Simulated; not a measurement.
# Bilayer BN: surface electronic structure

Aim: the bands that angle-resolved photoemission would see on bilayer BN, and the vacuum level.

Method: DFT, PBEsol, plane-wave PAW, default files, scalar-relativistic.

The database entry behind the starting cell differs from later determinations by our own check (about 0.3 % short, minor phase), so it need not match the best structure at ambient conditions.

## 1. The structure

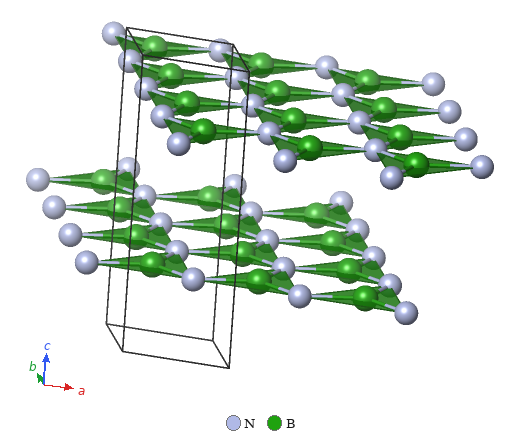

The starting structure, seen slightly off an axis (nitrogen light blue, boron green). 3×4×1 cells are drawn. Some periodic images of atoms are drawn too.

## 2. The crystal that the slab is cut from

The crystal itself, as given and without relaxation, is the reference for what the surface changes.

input.yaml reads:

```yaml
crystal:
  lattice:
    - [2.49824, 0.0, 0.0]
    - [-1.24912, 2.1635393048, 0.0]
    - [0.0, 0.0, 6.6357]
  atoms:
    - { symbol: "N", position: [0.6666666667, 0.3333333333, 0.25] }
    - { symbol: "N", position: [0.3333333333, 0.6666666667, 0.75] }
    - { symbol: B, position: [0.6666666667, 0.3333333333, 0.75] }
    - { symbol: B, position: [0.3333333333, 0.6666666667, 0.25] }
kpoints:
  mp_grid: { grid: [12, 12, 4] }
scf:
  occupations: { method: fermi_dirac, width: 0.02 }
  n_extra_bands: 12
hamiltonian:
  xc: pbesol
  pseudopotentials: { kind: paw }
output:
  forces: true
  stress: true
  efg: { contact_densities: true }
  dos:
    projected: true
    de: 0.05
    e_range: [-30, 12]
    nscf_kmesh: { grid: [18, 18, 6] }
```

Launch:

```console
$ dft run input.yaml --threads 4 --pin off --max-ram 10240MiB --backend cpu --events-out ev --progress --plain --runs-dir out
```

Numbers of over 12 decimals in the logs are rounded to 6 here.

The program printed:

```text
scf.n_extra_bands = 12 over 8 filled bands (N_el = 16.0): the run solves 20 bands
Engine: dft, x86_64-unknown-linux-gnu
Pseudopotentials: kind: paw
Pseudopotential: N, paw, valence charge 5, recommended cutoff 420 eV (normal), N.paw
Pseudopotential: B, paw, valence charge 3, recommended cutoff 420 eV (normal), B.paw
Functional definition: PBEsol
  exchange = pbesol_x
  correlation = pbesol_c
Crystal: 4 atoms, lattice volume = 35.866 Å³
Basis set: ecut = 420 eV, 689 PW (Γ), exchange–correlation on 36×36×90 points (8 copies of the dense FFT grid, shifted against one another)
Bands: 20, of which v1, the nominal top of the filled ones, is band 8 counted from 1 (7 counted from 0)
Symmetry: 24 space group operations
Space group: P63/mmc (ITA 194), of the structure as read, at distance tolerance 3.3e-5 Å
k-points: 57 of 576
Non-local potential: N, projectors of the file, l = 0: 2, l = 1: 2, l = 2: 1
Non-local potential: B, projectors of the file, l = 0: 2, l = 1: 2, l = 2: 1
PAW form: soft (Blöchl's): semilocal exchange-correlation on the pseudo side does not see the compensation charge
PAW frozen core: N, regenerated for the run's functional, and the local potential with it (the file was generated under x = pbe(κ = 0.804, μ = 0.219515), c = pbe(β = 0.066725))
PAW frozen core: B, regenerated for the run's functional, and the local potential with it (the file was generated under x = pbe(κ = 0.804, μ = 0.219515), c = pbe(β = 0.066725))
PAW one-centre angular grid: N, 110 points (default); XC on 64 Gauss nodes
PAW one-centre angular grid: B, 110 points (default); XC on 64 Gauss nodes
Initial density: superposition of atomic densities (neutral atoms: chi_scale 0, normalization atom), corrected by the library's trained network
Initial wavefunctions: pseudopotential atomic-orbital guess
Functional: x = pbesol(κ = 0.804, μ = 0.123457), c = pbesol(β = 0.046)
SCF iter   1: F=—  HF=-1067.557395 eV  |F-HF|=—  |Δ(HF+E_count)|=         —  Δρ=8.51e-3  dr2=2.37e-2  ethr=1.77e-3  ⟨swp⟩=5.3  Hψ=5203  notcnv=0  defer=102
preconditioner: auto → none  [insulator: Δε(μ)=4.090 eV  Ē_g=21.299 eV  σ=0.020 eV  W_gap=1.00  n_scr=4 (ndim 8)  ℏωp=24.8 eV  f_vac=0.022  D(μ)=0.00/eV (n_scr^D=0)  ε∞_Penn≈2.4]
SCF iter   2: F=—  HF=-1067.552253 eV  |F-HF|=—  |Δ(HF+E_count)|=   5.14e-3  Δρ=2.90e-3  dr2=2.08e-3  ethr=1.48e-4  ⟨swp⟩=2.9  Hψ=2380  notcnv=0  defer=296
SCF iter   3: F=—  HF=-1067.551777 eV  |F-HF|=—  |Δ(HF+E_count)|=   4.75e-4  Δρ=8.16e-4  dr2=1.48e-4  ethr=1.30e-5  ⟨swp⟩=2.2  Hψ=1590  notcnv=0  defer=296
SCF iter   4: F=—  HF=-1067.551863 eV  |F-HF|=—  |Δ(HF+E_count)|=   8.56e-5  Δρ=1.39e-4  dr2=2.97e-6  ethr=9.26e-7  ⟨swp⟩=2.6  Hψ=1267  notcnv=0  defer=296
SCF iter   5: F=—  HF=-1067.551869 eV  |F-HF|=—  |Δ(HF+E_count)|=   5.86e-6  Δρ=1.67e-5  dr2=3.06e-8  ethr=1.85e-8  ⟨swp⟩=2.5  Hψ=1253  notcnv=0  defer=296
SCF iter   6: F=-1067.551869 eV  HF=-1067.551869 eV  |F-HF|=7.17e-10  |Δ(HF+E_count)|=   1.38e-7  Δρ=1.06e-6  dr2=2.49e-10  ethr=1.91e-10  ⟨swp⟩=6.2  Hψ=5110  notcnv=0
SCF 1 converged in 6 iterations: F = -1067.551869 eV  dr2 = 2.49e-10
  greatest PAW one-centre occupation: 0.796 electrons in one spin orbital (limit 2), on the N atom at site 1 (counted from 0), in its partial waves of l = 0
NSCF: frozen V_eff on 148 k-points
SCF converged after 6 iterations
Free energy (F): -1067.551869 eV
Harris-Foulkes:  -1067.551869 eV  (|F-HF|=7.17e-10)
Internal energy: -1067.551869 eV  (E = F + TS)
E sigma→0 (E₀):  -1067.551869 eV
Fermi energy:    6.815894 eV
--- Per-component energies (eV) ---
  E_band       = -38.692017
  E_kinetic    = 366.288886
  E_local      = -691.656315  (includes V_loc(G=0)·N_el)
  E_nonlocal   = 116.161152
  E_hartree    = 222.080754
  E_xc         = -182.635326
  E_vxc        = -227.599920  (∫ρ·V_xc dr)
  E_paw        = -397.945621  (= ΣΔE_a)
  E_vpaw       = -46.047801  (= ΣTr[D̂ρ^β])
  E_aug_tail   = 0.000191  (compensation charges beyond the density's cutoff)
  E_ewald      = -499.931209
  E_core_change = 0.085620  (= ΣΔE_core)
  E_smearing   = -0.000000  (= −TS)
  E_closure    = 0.000000  (closes the sum)
  Σ components = -1067.551869   (vs F -1067.551869, Δ=0.00e0)
--- Forces (eV/Å), atoms counted from 1 ---
  atom   1  N     -0.00000000     0.00000000     0.00000000
  atom   2  N     -0.00000000    -0.00000000    -0.00000000
  atom   3  B     -0.00000000     0.00000000     0.00000000
  atom   4  B      0.00000000    -0.00000000    -0.00000000
  max |Σ_I F_I| component: 1.02e-16 eV/Å
--- Stress (GPa, compression-positive) ---
        2.756855       0.000000       0.000000
        0.000000       2.756855      -0.000000
        0.000000      -0.000000       0.934625
  P = ⅓ Tr σ = 2.1494 GPa (21.494 kbar)
--- PAW observables at the nuclei: V_zz in 10²¹ V/m², potentials from the cell's mean, atoms counted from 1 ---
  atom   1  N  V_zz =    -0.041102   η = 0.0000   by run symmetry: allowed
            electrostatic potential = -511.884708 V   contact ρ = 1401.148436 e/Å³
  atom   2  N  V_zz =    -0.041102   η = 0.0000   by run symmetry: allowed
            electrostatic potential = -511.884708 V   contact ρ = 1401.148436 e/Å³
  atom   3  B  V_zz =    +2.807894   η = 0.0000   by run symmetry: allowed
            electrostatic potential = -322.268799 V   contact ρ = 482.141647 e/Å³
  atom   4  B  V_zz =    +2.807894   η = 0.0000   by run symmetry: allowed
            electrostatic potential = -322.268799 V   contact ρ = 482.141647 e/Å³
--- Band table (eV; the first three rows and the last of 57) ---
  k-point 0: bands = [... 4 lower, 3.4084, 3.4084, 3.4462, 3.4462, 9.7675, 14.9144, 16.2895, 16.2895, ... 8 higher]
  k-point 1: bands = [... 4 lower, 3.4141, 3.4141, 3.4403, 3.4403, 10.4827, 14.0104, 16.3078, 16.3078, ... 8 higher]
  k-point 2: bands = [... 4 lower, 3.4268, 3.4268, 3.4268, 3.4268, 12.1805, 12.1805, 16.3516, 16.3516, ... 8 higher]
  k-point 56: bands = [... 4 lower, -2.4269, -2.4269, 4.7051, 4.7051, 9.3082, 9.3082, 16.4828, 16.4828, ... 8 higher]
```

Elapsed: 2.5 s, on 4 threads of Intel Xeon Platinum 8488C (Sapphire Rapids), shared host; peak memory 0.41 GiB; 5.4 s of CPU time.

This step gave:

| Quantity | Value |
| --- | --- |
| free energy | -1067.5519 eV |
| Fermi energy | 6.816 eV |
| symmetry operations | 24 |
| pressure | 2.149 GPa |
| gap on the k-mesh | 4.190 eV |
| zero of energy | valence-band maximum |
| share of occupied states in no projected shell | 0.0047 of the occupied states in the window |

Simulated valence spectra by photon energy, shown to 13 eV, since a deeper line would dwarf them at some energies; the 100 % can be that line's tail at the edge; this run's widths, added to any smearing of the DOS itself: Gaussian 0.15 eV, Lorentzian 0.1 eV. Table of intensity by binding energy, zero at the valence-band maximum; values in % of the maximum within 13 eV:

```
binding energy (eV)  21.2 eV  40.8 eV  600 eV  1486.7 eV  9251.7 eV
                  0     20.5     22.8    16.9       9.48       2.19
                  2     60.0     61.4    46.3       28.9       12.1
                  4     92.0     92.2    80.9       61.0       42.3
                  6     41.7     44.3    65.1       67.0       69.5
                  8     59.6     63.4    92.4       94.1       96.0
                 10    0.613    0.712    1.65       2.00       2.44
                 12        -    0.346    2.30       3.31       4.60
```

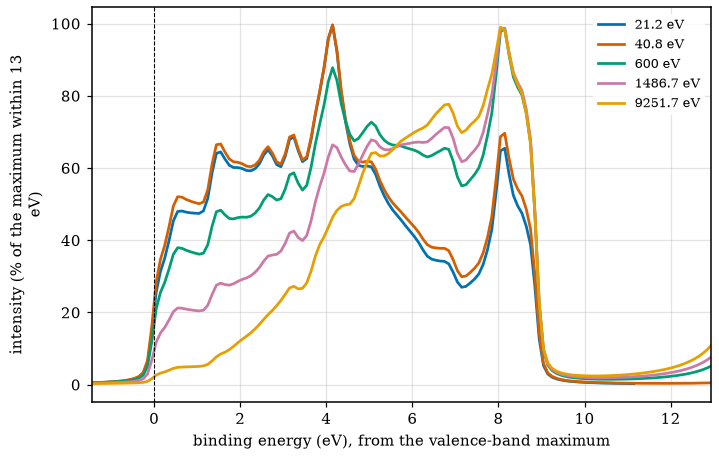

Intensity against binding energy.

The spectra weight each projected shell by its atomic cross section (Dirac–Hartree–Slater) and angular factor, for linear light with the analyser at 30° from the polarisation. Broadening, on top of any smearing of the DOS itself: a Gaussian of 0.15 eV and a Lorentzian of 0.1 eV plus 0 times the binding energy (full widths), Fermi edge at 20 K. Curves are cut 10 eV under the photon energy, above any shell that the free atom's threshold puts out of reach, or at the lower edge of the window: 11.2 eV at 21.2 eV, 19.3 eV at 40.8 eV, 19.3 eV at 600 eV, 19.3 eV at 1486.7 eV and 19.3 eV at 9251.7 eV. Dipole terms alone, which is rough above 3 keV; no background, satellites or final-state effects.

Share of each shell in the spectrum's area (%), by photon energy:

```
shell  21.2 eV  40.8 eV  600 eV  1486.7 eV  9251.7 eV
 N 2s      0.0      9.6    69.2       80.8       89.4
 N 2p     81.3     75.4    18.8        8.0        1.2
 B 2s      2.4      4.9    11.1       10.9        9.4
 B 2p     16.2     10.1     0.9        0.3        0.0
```

## 3. Relaxation

System of this step: BN. The cell holds 4 atoms: 2 N and 2 B. Cell: a = 2.498 Å, b = 2.498 Å, c = 18.318 Å, α = 90.0°, β = 90.0°, γ = 120.0°. It derives from BN. How the cell was made: sheets cut from a layered crystal; 2 sheets. Regions: L1, 2 atoms (1 B and 1 N); L2, 2 atoms (1 B and 1 N). Vacuum lies along c.

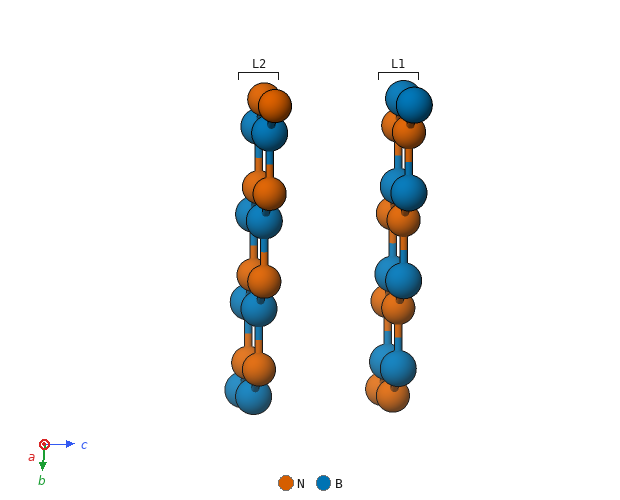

The cell of this step (nitrogen orange, boron blue). 2×4×1 cells are drawn.

Levels and vacuum steps follow bond lengths, so the atoms are relaxed first. A dispersion term is on, which sets the spacing of the sheets.

input.yaml reads:

```yaml
crystal:
  lattice:
    - [2.49824, 0.0, 0.0]
    - [-1.24912, 2.163539305, 0.0]
    - [0.0, 0.0, 18.31785]
  atoms:
    - { symbol: "N", position: [0.333333333, 0.666666667, 0.590563303] }
    - { symbol: B, position: [0.666666667, 0.333333333, 0.590563303] }
    - { symbol: "N", position: [0.666666667, 0.333333333, 0.409436697] }
    - { symbol: B, position: [0.333333333, 0.666666667, 0.409436697] }
kpoints:
  mp_grid: { grid: [12, 12, 1] }
scf:
  occupations: { method: fermi_dirac, width: 0.02 }
  n_extra_bands: 8
hamiltonian:
  xc: pbesol
  pseudopotentials: { kind: paw }
  dispersion: d3bj
output:
  forces: true
  write_potential: true
  volumetric_format: []
relax:
  f_tol: 0.03
  max_steps: 45
```

The program printed:

```text
[...]
Crystal: 4 atoms, lattice volume = 99.009 Å³
Basis set: ecut = 420 eV, 1903 PW (Γ), exchange–correlation on 36×36×250 points (8 copies of the dense FFT grid, shifted against one another)
Bands: 16, of which v1, the nominal top of the filled ones, is band 8 counted from 1 (7 counted from 0)
Symmetry: 12 space group operations
[...]
k-points: 19 of 144
[...]
SCF iter   1: F=—  HF=-1067.825560 eV  |F-HF|=—  |Δ(HF+E_count)|=         —  Δρ=5.35e-3  dr2=2.34e-2  ethr=1.77e-3  ⟨swp⟩=6.3  Hψ=1839  notcnv=0
[...]
SCF iter   6: F=-1067.821480 eV  HF=-1067.821480 eV  |F-HF|=4.37e-7  |Δ(HF+E_count)|=   1.45e-6  Δρ=9.66e-6  dr2=3.60e-8  ethr=6.65e-9  ⟨swp⟩=7.9  Hψ=1766  notcnv=0
SCF 1 converged in 6 iterations: F = -1067.821480 eV  dr2 = 3.60e-8
[...]
relax step   1: F+E_penalty+E_count = -1067.82148008 eV  Δ(F+E_penalty+E_count) = +0.000e0 eV  max|allowed force component| = 4.611e-2 eV/Å  Δτ_max = 0.0000 Å  (6 SCF iters, dr2 threshold 2.25e-5 eV, accepted)
[...]
iter 1 solved again at ethr=8.62e-4 eV; its pass at ethr=3.10e-3 eV (dr2=1.38e-1 eV) is discarded
[...]
SCF iter   7: F=-1067.820878 eV  HF=-1067.820878 eV  |F-HF|=3.27e-10  |Δ(HF+E_count)|=   1.41e-8  Δρ=2.58e-6  dr2=6.54e-9  ethr=6.25e-10  ⟨swp⟩=9.3  Hψ=1521  notcnv=0
SCF 2 converged in 7 iterations: F = -1067.820878 eV  dr2 = 6.54e-9
relax step   2: F+E_penalty+E_count = -1067.82087760 eV  Δ(F+E_penalty+E_count) = +6.025e-4 eV  max|allowed force component| = 1.805e-2 eV/Å  Δτ_max = 0.0657 Å  (7 SCF iters, rejected (line search))
[...]
SCF iter   6: F=-1067.821909 eV  HF=-1067.821909 eV  |F-HF|=1.24e-8  |Δ(HF+E_count)|=   1.27e-6  Δρ=1.04e-5  dr2=9.28e-8  ethr=6.25e-10  ⟨swp⟩=8.1  Hψ=1778  notcnv=0
SCF 3 converged in 6 iterations: F = -1067.821909 eV  dr2 = 9.28e-8
relax step   3: F+E_penalty+E_count = -1067.82190947 eV  Δ(F+E_penalty+E_count) = -4.294e-4 eV  max|allowed force component| = 1.311e-2 eV/Å  Δτ_max = 0.0234 Å  (6 SCF iters, accepted)
NSCF: frozen V_eff on 19 k-points
the band table was solved once a step of the walk had ended and its energy, with any forces and stress, was formed, with the checks that follow a solve (2917 applications of the Hamiltonian). They found nothing against the state; the energy, forces and stress were not computed again (output.eigenvalues in the input reference)
WARN: The output density's exchange-correlation potential varies sharply where the density is thin. Do not read a vacuum level from v_tot or v_xc, or from such a field of the output density. On a cell that repeats whose density bears no net charge and no dipole along the vacuum's axis use v_es (v_loc + v_h of the components); under efield.dipole_correction with no amplitude use v_es + v_field, which holds any externa [...]
SCF converged after 6 iterations
Free energy (F): -1067.821909 eV
[...]
Internal energy: -1067.821909 eV  (E = F + TS)
E sigma→0 (E₀):  -1067.821909 eV
Fermi energy:    0.122330 eV
[...]
--- Forces (eV/Å), atoms counted from 1 ---
  atom   1  N      0.00000000    -0.00000000    -0.01310551
  atom   2  B      0.00000000     0.00000000     0.01083204
  atom   3  N     -0.00000000     0.00000000     0.01310551
  atom   4  B      0.00000000    -0.00000000    -0.01083204
  max |Σ_I F_I| component: 7.40e-17 eV/Å
--- Band table (eV; the first three rows and the last of 19) ---
  k-point 0: bands = [... 4 lower, -3.3673, -3.3673, -3.3460, -3.3460, 2.8294, 3.4251, 4.1335, 5.6244, ... 4 higher]
  k-point 1: bands = [... 4 lower, -3.9283, -3.9097, -3.6312, -3.6078, 3.0630, 3.6406, 4.3592, 5.8198, ... 4 higher]
  k-point 2: bands = [... 4 lower, -5.3438, -5.3255, -4.2728, -4.2444, 3.7256, 4.2679, 5.0182, 6.3020, ... 4 higher]
  k-point 18: bands = [... 4 lower, -9.2047, -9.2047, -2.0906, -2.0906, 2.6278, 2.6278, 9.1433, 11.1929, ... 4 higher]
--- Relaxed structure (3 steps of the walk, 2 accepted, 0 SCFs on fresh bases) ---
  F+E_penalty+E_count = -1067.82190947 eV   max|allowed force component| = 1.311e-2 eV/Å
  atoms:
    - { symbol: N, position: [0.333333, 0.666667, 0.589498] }
    - { symbol: B, position: [0.666667, 0.333333, 0.589288] }
    - { symbol: N, position: [0.666667, 0.333333, 0.410502] }
    - { symbol: B, position: [0.333333, 0.666667, 0.410712] }
```

Elapsed: 1.1 s, on 4 threads; peak memory 0.43 GiB; 3.7 s of CPU time.

Relaxation path:

```
step  energy less that of the first step (eV)  largest force component (eV/Å)
   1                                   0.0000                          0.0461
   2                                   0.0006                          0.0180
   3                                  -0.0004                          0.0131
```

Relaxation step 2 was tried and not accepted.

The run keeps the 12 symmetry operations that it works with, so distortions that break them were not tested.

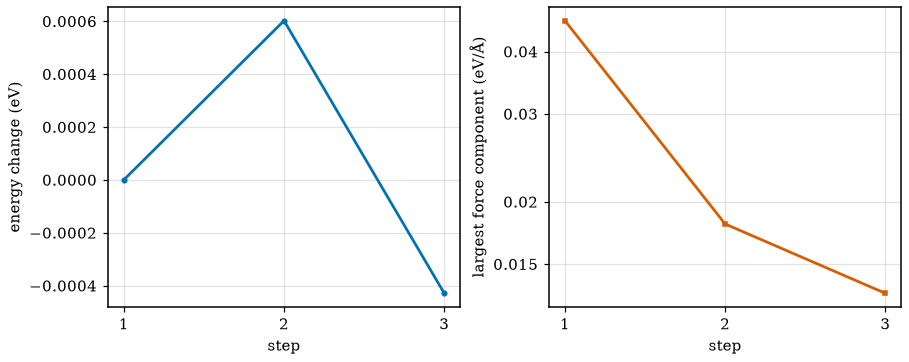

Energy and largest force along the relaxation.

The atoms that moved most (Å):

```
atom     dx     dy      dz  length
  B4  0.000  0.000   0.023   0.023
  B2  0.000  0.000  -0.023   0.023
  N1  0.000  0.000  -0.020   0.020
  N3  0.000  0.000   0.020   0.020
```

The relaxed structure:

```xyz
4
Lattice="2.4982 0.0000 0.0000 -1.2491 2.1635 0.0000 0.0000 0.0000 18.3178" Properties=species:S:1:pos:R:3
N     0.0000    1.4424   10.7983
B     1.2491    0.7212   10.7945
N     1.2491    0.7212    7.5195
B     0.0000    1.4424    7.5234
```

Numbers from this step:

| Quantity | Value |
| --- | --- |
| free energy | -1067.8219 eV |
| Fermi energy | 0.1223 eV |
| symmetry operations | 12 |
| gap on the k-mesh | 4.420 eV |
| ionisation potential, upper face | 5.951 eV |
| upper vacuum level less the lowest empty level (Kohn–Sham affinity) | 1.531 eV |
| ionisation potential, lower face | 5.951 eV |

First to last step the energy falls by 0.000 eV; the largest move, 0.023 Å, is that of B4 and 1 other atom alike.

## 4. Bands by layer

The main run: bands along the zone's path, each state's share in the top and middle regions, the DOS and the planar potential.

input.yaml reads:

```yaml
crystal:
  lattice:
    - [2.4982400001, 0.0, 0.0]
    - [-1.2491200001, 2.1635393049, 0.0]
    - [0.0, 0.0, 18.31785]
  atoms:
    - { symbol: "N", position: [0.3333333333, 0.6666666667, 0.5894978306] }
    - { symbol: B, position: [0.6666666667, 0.3333333333, 0.5892876767] }
    - { symbol: "N", position: [0.6666666667, 0.3333333333, 0.4105021694] }
    - { symbol: B, position: [0.3333333333, 0.6666666667, 0.4107123233] }
kpoints:
  mp_grid: { grid: [12, 12, 1] }
scf:
  occupations: { method: fermi_dirac, width: 0.02 }
  n_extra_bands: 8
hamiltonian:
  xc: pbesol
  pseudopotentials: { kind: paw }
output:
  forces: true
  write_potential: true
  volumetric_format: []
  efg: { contact_densities: true }
  dos:
    projected: true
    de: 0.05
    e_range: [-30, 12]
    method: { smearing: { sigma: 0.12, scheme: gaussian } }
  eigenstates:
    kpoints:
      - [0.33333333, 0.33333333, 0.0]
      - [0.31666667, 0.31666667, 0.0]
      - [0.3, 0.3, 0.0]
      - [0.28333333, 0.28333333, 0.0]
      - [0.26666667, 0.26666667, 0.0]
      - [0.25, 0.25, 0.0]
      # [... 40 more points ...]
      - [0.36666667, 0.26666667, 0.0]
      - [0.35, 0.3, 0.0]
    e_range: [-8.0, 6.0]
    unfold:
      supercell_matrix: [[1, 0, 0], [0, 1, 0], [0, 0, 1]]
      layers: { axis: 3, edges: [0.1923, 0.455684, 0.544316, 0.545182, 0.807864] }
```

The program printed:

```text
[...]
Crystal: 4 atoms, lattice volume = 99.009 Å³
Basis set: ecut = 420 eV, 1903 PW (Γ), exchange–correlation on 36×36×250 points (8 copies of the dense FFT grid, shifted against one another)
Bands: 16, of which v1, the nominal top of the filled ones, is band 8 counted from 1 (7 counted from 0)
Symmetry: 12 space group operations
[...]
k-points: 19 of 144
[...]
SCF iter   1: F=—  HF=-1067.546342 eV  |F-HF|=—  |Δ(HF+E_count)|=         —  Δρ=5.29e-3  dr2=2.28e-2  ethr=1.77e-3  ⟨swp⟩=6.3  Hψ=1838  notcnv=0
[...]
SCF iter   8: F=-1067.542376 eV  HF=-1067.542376 eV  |F-HF|=4.78e-10  |Δ(HF+E_count)|=   9.59e-9  Δρ=3.75e-7  dr2=5.43e-10  ethr=2.42e-12  ⟨swp⟩=8.4  Hψ=1812  notcnv=0
SCF 1 converged in 8 iterations: F = -1067.542376 eV  dr2 = 5.43e-10
[...]
SCF converged after 8 iterations
an eigenvalue changed by more than its tolerance at an iteration that met the thresholds in force, so the SCF went on 2 times, its first undamped step at iteration 7: the last check found none over its tolerance
Free energy (F): -1067.542376 eV
[...]
Internal energy: -1067.542376 eV  (E = F + TS)
E sigma→0 (E₀):  -1067.542376 eV
Fermi energy:    0.122405 eV
[...]
--- Forces (eV/Å), atoms counted from 1 ---
  atom   1  N      0.00000000    -0.00000000     0.00665358
  atom   2  B      0.00000000     0.00000000     0.03601825
  atom   3  N      0.00000000     0.00000000    -0.00665358
  atom   4  B     -0.00000000    -0.00000000    -0.03601825
  max |Σ_I F_I| component: 1.62e-17 eV/Å
[...]
atom   1  N  V_zz =    -0.039631   η = 0.0000   by run symmetry: allowed
            electrostatic potential = -504.975700 V   contact ρ = 1401.131876 e/Å³
  atom   2  B  V_zz =    +2.795374   η = 0.0000   by run symmetry: allowed
            electrostatic potential = -315.373759 V   contact ρ = 482.139629 e/Å³
  atom   3  N  V_zz =    -0.039631   η = 0.0000   by run symmetry: allowed
            electrostatic potential = -504.975700 V   contact ρ = 1401.131876 e/Å³
  atom   4  B  V_zz =    +2.795374   η = 0.0000   by run symmetry: allowed
            electrostatic potential = -315.373759 V   contact ρ = 482.139629 e/Å³
--- Band table (eV; the first three rows and the last of 19) ---
  k-point 0: bands = [... 4 lower, -3.3672, -3.3672, -3.3459, -3.3459, 2.8294, 3.4252, 4.1335, 5.6245, ... 4 higher]
  k-point 1: bands = [... 4 lower, -3.9282, -3.9096, -3.6311, -3.6076, 3.0630, 3.6406, 4.3592, 5.8199, ... 4 higher]
  k-point 2: bands = [... 4 lower, -5.3436, -5.3254, -4.2727, -4.2443, 3.7256, 4.2679, 5.0182, 6.3021, ... 4 higher]
  k-point 18: bands = [... 4 lower, -9.2046, -9.2046, -2.0905, -2.0905, 2.6279, 2.6279, 9.1433, 11.1929, ... 4 higher]
```

It took 1.4 s on 4 threads; peak memory 0.45 GiB; 4.4 s of CPU time.

Numbers from this step:

```yaml
free_energy: -1067.5424 eV
fermi_energy: 0.1224 eV
share_of_occupied_states_in_no_projected_shell: 0.0056 of the occupied states in the window
ionisation_potential_upper_face: 5.913 eV
ionisation_potential_lower_face: 5.913 eV
gap_on_the_path: 4.382 eV
```

(Part 1 of 3 ends here.)

[Logs are printed without paths, hosts, clocks, repeated set-up lines and the standing remarks that a program may print on its own settings, such as how far it seeks lower states.]

[Hosts, paths, dates, database ids (printed as entryN), source tags and the programs' standing remarks are cut or masked in the printed files.]

[Maps of the electrostatic potential energy from the program leave out the sawtooth potential of an applied field or a dipole correction, so their vacuum need not be flat; work functions include it.]
